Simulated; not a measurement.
## Single-point calculation, with input and output: C2H9NZn

- system: C2H9NZn
- method: RKS PBE0-D4/def2-TZVPP

The geometry is a transition state. The reaction was set up to form Zn1–N5 and C2–H4 and to break Zn1–C2 and H4–N5 (atoms counted from 1 in the order of the input); sticks are drawn by distance alone. The geometry comes from this level: PBE0-D4/def2-TZVP.

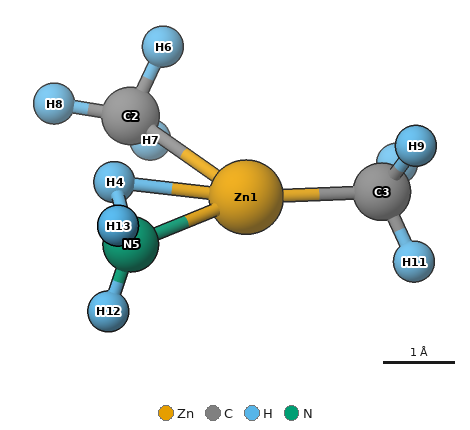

*The input geometry (ball-and-stick view, seen at a tilt; atoms are numbered from 1 in the order of the input). Sticks mark near contacts.*

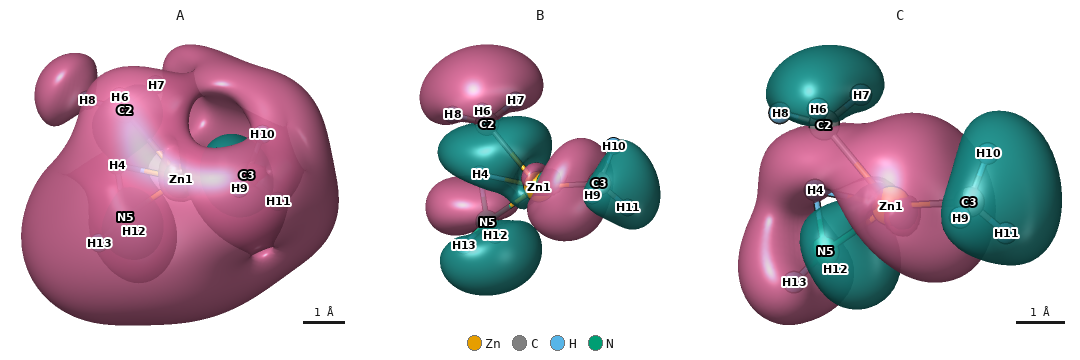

*Three frontier orbitals at ±0.04 Å⁻³ᐟ² (teal and pink are the two phases).*

C is the HOMO−1 (−7.60 eV). By Hirshfeld shares it lies mainly on C3 (30 %), Zn1 (20 %) and N5 (20 %). B is the HOMO (−6.21 eV). By Hirshfeld shares it lies mainly on C2 (35 %), N5 (25 %) and Zn1 (10 %). A is the LUMO (0.18 eV). It lies mainly on Zn1 (40 %), C3 (10 %), N5 (10 %), H12 (10 %) and H13 (10 %). The HOMO–LUMO gap is 6.39 eV between the orbital energies.

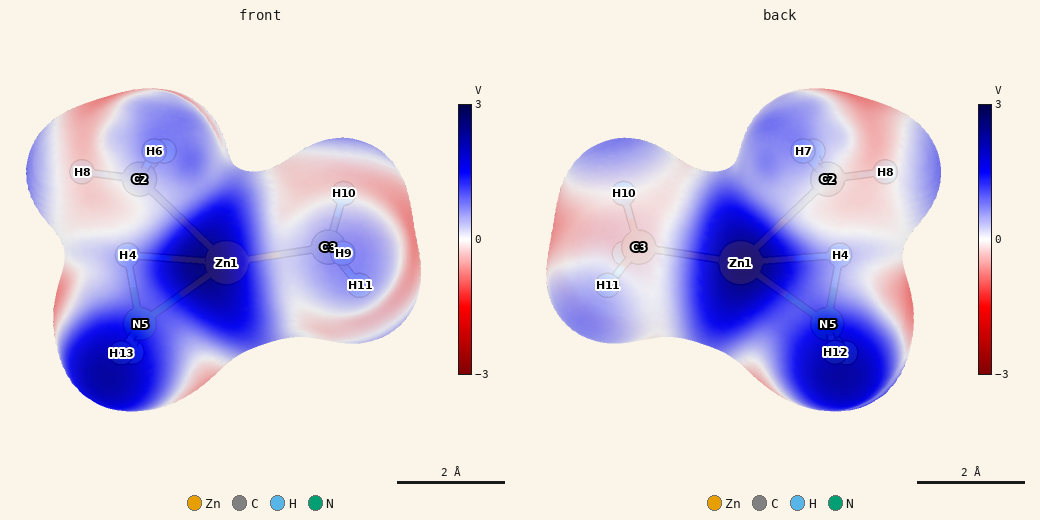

*The molecular electrostatic potential painted on the density surface at 0.004 e/bohr³, seen face on and from behind; the colour scale runs from red (negative) to blue (positive).*

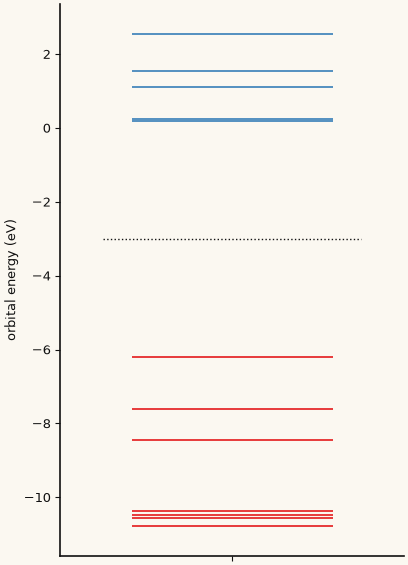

*Orbital energies near the frontier; the dotted line parts filled from empty levels, and levels within 0.02 eV of each other stand side by side.*

Highest filled −6.21 eV, lowest empty 0.18 eV, 6.39 eV apart.

The input that produced these results follows, with the program's output.

Input:
```yaml
crystal:
  periodic: [false, false, false]
  atoms:
    - {symbol: Zn, position_ang: [-0.396060, 0.180444, -0.309600]}
    - {symbol: C, position_ang: [1.245793, -0.741354, 0.962153]}
    - {symbol: C, position_ang: [-1.784166, -0.740845, -1.320736]}
    - {symbol: H, position_ang: [1.058282, 0.677436, 0.774303]}
    - {symbol: N, position_ang: [0.554386, 1.815678, 0.353552]}
    - {symbol: H, position_ang: [0.560222, -1.348964, 1.564449]}
    - {symbol: H, position_ang: [1.648519, -1.377670, 0.165945]}
    - {symbol: H, position_ang: [2.092516, -0.506248, 1.617594]}
    - {symbol: H, position_ang: [-2.723773, -0.742132, -0.761987]}
    - {symbol: H, position_ang: [-1.504368, -1.778879, -1.511433]}
    - {symbol: H, position_ang: [-1.967000, -0.250154, -2.279295]}
    - {symbol: H, position_ang: [1.102891, 2.382573, -0.281480]}
    - {symbol: H, position_ang: [0.112656, 2.429915, 1.026635]}
basis:
  gaussian: {orbitals: def2-TZVPP}
hamiltonian: {xc: pbe0, dispersion: d4}
output: {orbitals: {seedname: orbitals}}
```

Run as:
```bash
dft run in.yaml --threads 8 --pin off --events-out ev --progress --plain --max-ram 19148MiB
```

Output:
```
Functional definition: PBE0
  name "PBE0"
  cite "Adamo & Barone, J. Chem. Phys. 110, 6158 (1999) doi:10.1063/1.478522"
  cite "Perdew, Burke & Ernzerhof, Phys. Rev. Lett. 77, 3865 (1996) doi:10.1103/PhysRevLett.77.3865"
  parent pbe
  parameter a = 0.25
  parameter kappa = 0.804
  parameter beta = 0.06672455060314922
  exchange = (1 - a)*pbe_x(kappa = kappa, mu = beta*pi^2/3) + a*exact_x
  correlation = pbe_c(beta = beta)
1630 factors; their error is unknown
mean field evaluation 1: about -52102.9604 eV, gradient 9.3e1 eV
mean field evaluation 2: about -52089.7364 eV, gradient 1.3e2 eV
mean field evaluation 4: about -52119.5429 eV, gradient 7.0e0 eV
mean field evaluation 8: about -52119.6144 eV, gradient 1.4e-1 eV
mean field evaluation 16: about -52119.6916 eV, gradient 1.2e-4 eV
mean field -52119.69159026 eV, -1915.3633379463 hartree, gradient 2.9e-5 eV, S^2 0.000000; 0 other end points of the search recorded, 0 dependent functions left out
reference -52119.69162724 eV, -1915.3633393052 hartree; 29, 29 occupied and 254, 254 virtual orbitals, 1630 factors
Total energy: -52119.86233246 eV, -1915.3696126063 hartree
```

Key numbers:

| quantity | value |
| --- | --- |
| outcome | converged |
| total energy | −52119.8623 eV |
| mean-field energy | −52119.6916 eV |
| dispersion energy | −0.1707 eV |
| SCF solution under orbital rotations | stable |
| HOMO | −6.21 eV |
| LUMO | 0.18 eV |
| hardware | 8 threads of Arm Neoverse V1, 23 GiB of memory available, shared host |
| wall time | 2.5 s (CPU time 17 s) |
| peak memory | 0.82 GiB |
